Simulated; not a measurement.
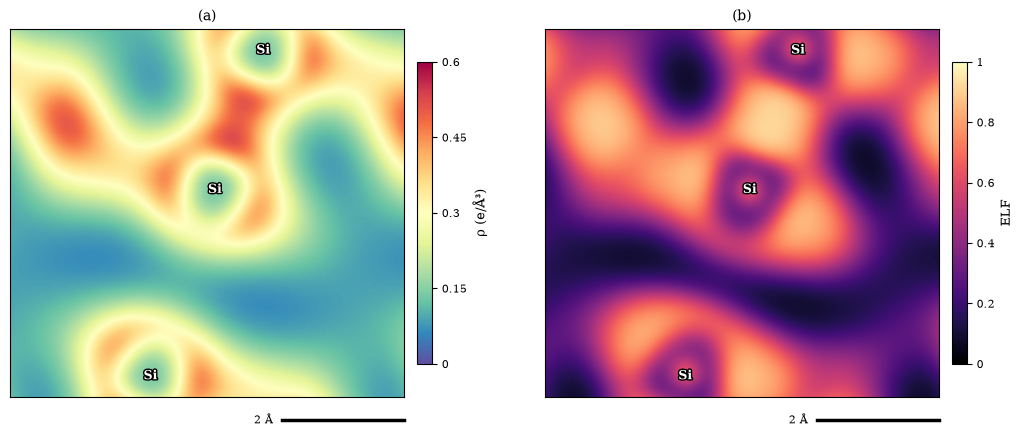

Si8N (distorted or defective cell). (a) valence pseudo-density; (b) ELF on the (11̄0) plane of the calculation cell.

A point of a scan over the structure, not its minimum; not relaxed (largest force 1.8 eV/Å); computed pressure about 2 GPa in this cell; computed without spin polarisation; PAW files of the earlier set (soft_1).

Theory: DFT PBE, scalar-relativistic, plane waves, PAW.

The density is the valence pseudo-density of a PAW calculation; it isn't the true density close to the nuclei.

What does the map show?

- The plane passes through Si nuclei.
- Atoms just off the plane (Si, 0.9 Å away) can leave unmarked features too.
- Si–Si (2.42 Å): the density is about 0.5 e/Å³ at the midpoint; the ELF peaks at about 0.90 between the atoms.
- Between the atoms the lowest density in this plane is 0.07 e/Å³.

Does the calculation make it a metal, or give it a gap?

It is gapless in this calculation (a metal or semimetal).

The PBE single point behind this (9 atoms in its input) took 15 s of wall time on 4 threads of Arm Neoverse V1, with a peak memory of 0.64 GiB. The host was shared, and the program was a development build.
